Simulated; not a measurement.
## Single-point calculation of CHN

The run: single-point calculation of CHN. Method and program: RKS HSE06 (plane-wave form)-D4/def2-TZVPPD.

The geometry comes from this level: PBE0-D4/def2-TZVP.

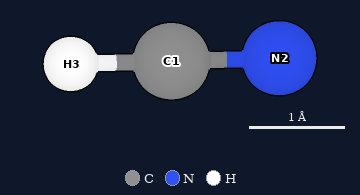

*The structure (ball-and-stick view, seen at a tilt; atoms are numbered from 1 in the order of the input).*

The input:
```yaml
crystal:
  periodic: [false, false, false]
  atoms:
    - {symbol: C, position_ang: [-0.194456, 0.228813, -2.923888]}
    - {symbol: N, position_ang: [-0.259612, 0.309170, -4.064825]}
    - {symbol: H, position_ang: [-0.133633, 0.153777, -1.859556]}
basis:
  gaussian: {orbitals: "def2-TZVPPD.json"}
hamiltonian: {xc: hse06, dispersion: d4}
```

Command:
```bash
dft run in.yaml --threads 4 --pin off --events-out ev --progress --plain --max-ram 9574MiB
```

What the program printed:
```
Functional definition: HSE06
  name "HSE06"
  cite "Heyd, Scuseria & Ernzerhof, J. Chem. Phys. 118, 8207 (2003) doi:10.1063/1.1564060"
  cite "Krukau, Vydrov, Izmaylov & Scuseria, J. Chem. Phys. 125, 224106 (2006) doi:10.1063/1.2404663"
  cite "Heyd & Scuseria, J. Chem. Phys. 120, 7274 (2004) doi:10.1063/1.1668634"
  cite "Ernzerhof & Perdew, J. Chem. Phys. 109, 3313 (1998) doi:10.1063/1.476928"
  cite "Perdew, Burke & Ernzerhof, Phys. Rev. Lett. 77, 3865 (1996) doi:10.1103/PhysRevLett.77.3865"
  parent pbe
  parameter a = 0.25
  parameter omega = 0.11/bohr
  # The whole range is PBE's own exchange, as in plane waves. The composition of these papers is wPBEh.
  exchange = pbe_x - a*pbe_x_sr(omega) + a*exact_x_sr(omega)
  correlation = pbe_c
412 factors; their error is unknown
38 factors; integrals over basis functions are off by at most 1.1e-4 eV
mean field evaluation 1: about -2536.5159 eV, gradient 4.1e1 eV
mean field evaluation 2: about -2529.6901 eV, gradient 6.7e1 eV
mean field evaluation 4: about -2539.9276 eV, gradient 2.0e0 eV
mean field evaluation 8: about -2539.9411 eV, gradient 1.9e-2 eV
mean field -2539.94108253 eV, -93.3411131491 hartree, gradient 8.5e-5 eV, S^2 0.000000; 0 other end points of the search recorded, 0 dependent functions left out
reference -2539.94111087 eV, -93.3411141906 hartree; 7, 7 occupied and 84, 84 virtual orbitals, 412 factors
Total energy: -2539.95480826 eV, -93.3416175604 hartree
```

Summary:

- outcome: converged
- total energy: −2539.9548 eV
- mean-field energy: −2539.9411 eV
- dispersion energy: −0.0137 eV
- SCF solution under orbital rotations: stable
- hardware: 4 threads of Arm Neoverse V1, 23 GiB of memory available, shared host
- wall time: 0.65 s (CPU time 1.2 s)
- peak memory: 0.49 GiB
